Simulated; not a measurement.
## CH$_{3}$NaOSi: single-point calculation

System: CH$_{3}$NaOSi.
Method: RKS PBE-D4/def2-TZVPP.

The geometry comes from this level: PBE0-D4/def2-TZVP.

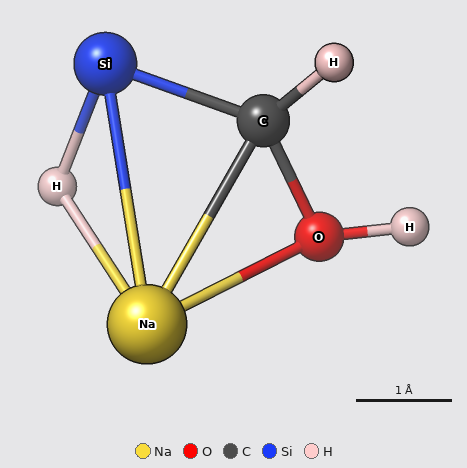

The input geometry (ball-and-stick view, seen on its broad side). Sticks mark near contacts.

**Key numbers**

| quantity | value |
| --- | --- |
| outcome | converged |
| total energy | −15416.2744 eV |
| mean-field energy | −15416.1229 eV |
| dispersion energy | −0.1516 eV |
| SCF solution under orbital rotations | stable |
| hardware | 2 threads of Arm Neoverse V1, 23 GiB of memory available, shared host |
| wall time | 2.5 s (CPU time 4.6 s) |
| peak memory | 0.2 GiB |

**The input**
```yaml
crystal:
  periodic: [false, false, false]
  atoms:
    - {symbol: Na, position_ang: [-1.087046, -1.056753, 1.505059]}
    - {symbol: O, position_ang: [0.543950, -1.692770, 0.181480]}
    - {symbol: C, position_ang: [0.776198, -0.287907, 0.035519]}
    - {symbol: Si, position_ang: [-0.372767, 1.034535, -0.257906]}
    - {symbol: H, position_ang: [1.842813, -0.067456, 0.115856]}
    - {symbol: H, position_ang: [-1.640420, 0.081756, -0.251855]}
    - {symbol: H, position_ang: [1.352540, -2.173635, -0.006017]}
basis:
  gaussian: {orbitals: def2-TZVPP}
hamiltonian: {xc: pbe, dispersion: d4}
```

Run as:
```bash
dft run in.yaml --threads 2 --pin off --events-out ev --progress --plain --max-ram 4352MiB
```

**The program's output**
```
Functional definition: PBE
  name "PBE"
  cite "Perdew, Burke & Ernzerhof, Phys. Rev. Lett. 77, 3865 (1996) doi:10.1103/PhysRevLett.77.3865"
  parent pbe
  parameter kappa = 0.804
  parameter beta = 0.06672455060314922
  exchange = pbe_x(kappa = kappa, mu = beta*pi^2/3)
  correlation = pbe_c(beta = beta)
1073 factors; their error is unknown
mean field evaluation 1: about -15401.8971 eV, gradient 7.8e1 eV
mean field evaluation 2: about -15239.4564 eV, gradient 2.2e2 eV
mean field evaluation 4: about -15413.7920 eV, gradient 3.6e1 eV
mean field evaluation 8: about -15416.1490 eV, gradient 2.7e-1 eV
mean field evaluation 16: about -15416.1228 eV, gradient 2.2e-4 eV
mean field -15416.12281152 eV, -566.5320639000 hartree, gradient 3.4e-5 eV, S^2 0.000000; 0 other end points of the search recorded, 0 dependent functions left out
reference -15416.12286956 eV, -566.5320660328 hartree; 21, 21 occupied and 157, 157 virtual orbitals, 1073 factors
Total energy: -15416.27443958 eV, -566.5376361283 hartree
```
